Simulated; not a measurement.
# Polymorphs of SnS2 told apart by optics

Method, alike for all: unnamed code, PBE, independent particles, with spin-orbit coupling, line width 0.1 eV (Gaussian).

Structure 1:

```
Sn S
1.0
     3.78644    0.00000    0.00000
     0.00000    3.78644    0.00000
     0.00000    0.00000   18.08000
Sn S
1 2
Cartesian
  0.0000 1.8932 9.0400
  0.0000 0.0000 10.5786
  1.8932 1.8932 7.5014
```

Structure 2:

```
CELL_PARAMETERS angstrom
3.70203 -0.00008 0.00000
1.85108 3.20601 0.00000
0.00000 0.00000 17.95000
ATOMIC_POSITIONS crystal
Sn 0.99961 0.99961 0.50000
S 0.33294 0.33294 0.58224
S 0.66628 0.66628 0.41776
```

Spectrum A:

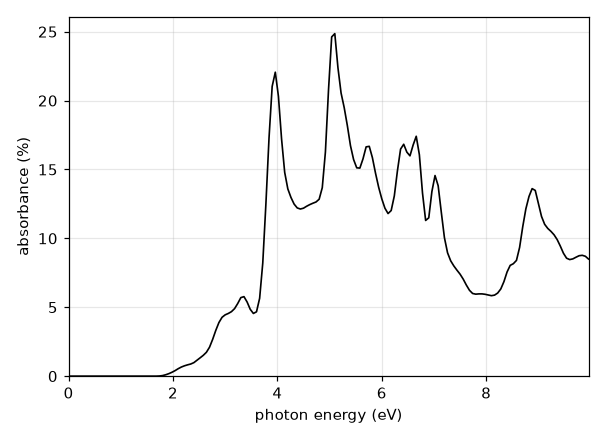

Spectrum B:

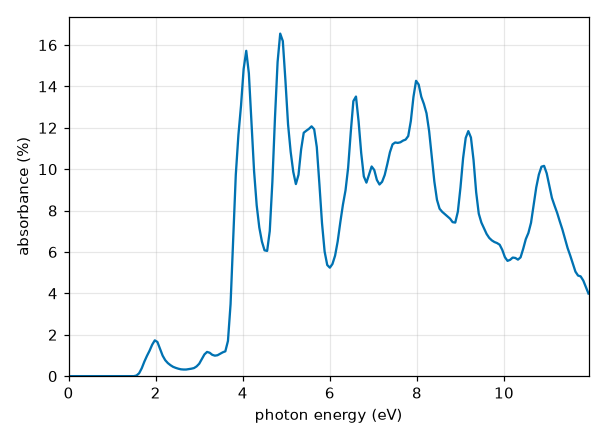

Q: Match each spectrum to its structure.

A: B is structure 1 (P-4m2, 86.4 Å³ an atom): least direct gap 1.68 eV, static polarisability 2.52 Å, strongest peak along the first axis at 4.88 eV. A is structure 2 (P-3m1, 71.0 Å³ an atom): least direct gap 1.83 eV, static polarisability 3.68 Å, strongest peak along the first axis at 5.07 eV.

Note: cells built here by substitution need not match a known phase.

Wall times in the study that this comes from, which may hold more runs than are used here (SnS2, 3 atoms, cutoff 420 eV), all on 4 threads of Intel Xeon 6975P-C (Granite Rapids), shared host:

| run | level | k-mesh | dense mesh | wall time |
| --- | --- | --- | --- | --- |
| cell relaxation | PBE | 7×7×1 | – | 6.7 s |
| SCF and bands | PBE | 7×7×1 | – | 3.1 s |
| SCF and optical response | PBE, spin-orbit | 7×7×1 | 12×12×1 | 66 s |
| cell relaxation | PBE | 9×9×1 | – | 18 s |
| SCF and bands | PBE | 8×8×1 | – | 1.7 s |
| SCF and optical response | PBE, spin-orbit | 8×8×1 | 15×15×1 | 52 s |

[Logs are printed without paths, hosts, clocks, repeated set-up lines and the standing remarks that a program may print on its own settings, such as how far it seeks lower states.]
